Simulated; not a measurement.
System: NaTaO3 (Pnma).

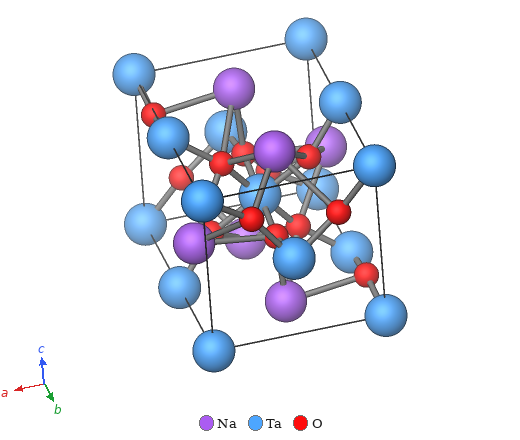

The structure (sodium purple, tantalum blue, oxygen red). Bonds to atoms that aren't drawn are left out. Some periodic images of atoms are drawn too.

The structure is orthorhombic, space group Pnma (No. 62). Conventional cell: a = 5.521 Å, b = 7.789 Å, c = 5.477 Å, α = 90.00°, β = 90.00°, γ = 90.00°. Nearest to Na lie 9 O at 2.42 to 2.94 Å. Ta has 6 O at 1.98 Å nearest. Nearest to O lie 2 Ta at 1.98 Å and 3 Na at 2.42 to 2.94 Å. Nearest to O lie 2 Ta at 1.98 Å and 3 Na at 2.43 to 2.74 Å. Farther neighbours and most contacts between anions are not listed.

```yaml
crystal:
  lattice:
    - [5.52120, 0.00000, 0.00000]
    - [0.00000, 7.78900, 0.00000]
    - [0.00000, 0.00000, 5.47680]
  atoms:
    - { symbol: Na, position: [0.51800, 0.25000, 0.00230] }
    - { symbol: Na, position: [0.48200, 0.75000, 0.99770] }
    - { symbol: Na, position: [0.98200, 0.75000, 0.50230] }
    - { symbol: Na, position: [0.01800, 0.25000, 0.49770] }
    - { symbol: Ta, position: [0.00000, 0.00000, 0.00000] }
    - { symbol: Ta, position: [0.00000, 0.50000, 0.00000] }
    - { symbol: Ta, position: [0.50000, 0.00000, 0.50000] }
    - { symbol: Ta, position: [0.50000, 0.50000, 0.50000] }
    - { symbol: O, position: [0.98990, 0.25000, 0.93840] }
    - { symbol: O, position: [0.01010, 0.75000, 0.06160] }
    - { symbol: O, position: [0.51010, 0.75000, 0.43840] }
    - { symbol: O, position: [0.48990, 0.25000, 0.56160] }
    - { symbol: O, position: [0.28450, 0.03100, 0.21430] }
    - { symbol: O, position: [0.71550, 0.53100, 0.78570] }
    - { symbol: O, position: [0.21550, 0.96900, 0.71430] }
    - { symbol: O, position: [0.78450, 0.46900, 0.28570] }
    - { symbol: O, position: [0.71550, 0.96900, 0.78570] }
    - { symbol: O, position: [0.28450, 0.46900, 0.21430] }
    - { symbol: O, position: [0.78450, 0.03100, 0.28570] }
    - { symbol: O, position: [0.21550, 0.53100, 0.71430] }
```

The cell and positions come from the Crystallography Open Database and are kept as given unless a step says otherwise. Spin-orbit coupling is left out unless a run names it.

Gaps computed with an electronic-structure code without a self-energy: LDA 2.59 eV, LDA+SOC 2.47 eV, HSE06 4.13 eV and HSE06+SOC 4.02 eV.

Estimate the G0W0@LDA gap with 4×2×4 mesh, 2919 empty bands, screening to 310 eV, hard PAW files.

About 4.24 eV: on its mesh the run moves the gap from 2.59 eV by +1.65 eV. Among the scalar-relativistic levels given, HSE06 is nearest (−0.11 eV). Spin-orbit coupling is not in that value; its −0.12 eV at the LDA level would bring it to about 4.12 eV. Bands and cutoff are finite, so the gap is not at the basis limit. The miss can reach some tenths of an eV and take either sign; the mesh is an error of its own. The 4×2×4 mesh is coarse for this cell (its supercell is 16 Å along the shortest edge). The RPA ε∞ on it, from the LDA start, is 5.21, 5.30 and 5.43; such meshes misread the long-range screening, most where the gap is narrow. The many-body steps are scalar-relativistic: spin-orbit coupling is not in them.

Wall times in the study that this comes from, which may hold more runs than are used here (NaTaO3, 20 atoms), all on 1 × NVIDIA GB200 (shared by up to 2 runs) with 16 threads of Arm Neoverse V2, shared host:

| run | level | k-mesh | cutoff | empty bands | screening cutoff | frequencies | wall time |
| --- | --- | --- | --- | --- | --- | --- | --- |
| SCF and bands | LDA | 4×4×4 | 420 eV | – | – | – | 2 s |
| G0W0 | LDA | 4×2×4 | 930 eV | 2919 | 310 eV | contour deformation | 8.9 min |
| SCF and bands | HSE06 | 4×2×4 | 420 eV | – | – | – | 18 s |
| SCF and bands | LDA, spin-orbit | 4×4×4 | 420 eV | – | – | – | 4.7 s |
| SCF and bands | HSE06, spin-orbit | 4×2×4 | 420 eV | – | – | – | 1.7 min |

[Paths, hosts, dates, memory and timing lines, banners, echoed tables and standing remarks are left out of the program output.]

[Logs are printed without paths, hosts, clocks, repeated set-up lines and the standing remarks that a program may print on its own settings, such as how far it seeks lower states.]

[Runs of the session that timed out or met a known fault of the program may be left out.]

[Cells called generated may have been cut or substituted from an entry of the Crystallography Open Database or the Materials Project.]

[Hosts, paths, dates, database ids (printed as entryN), source tags and the programs' standing remarks are cut or masked in the printed files.]
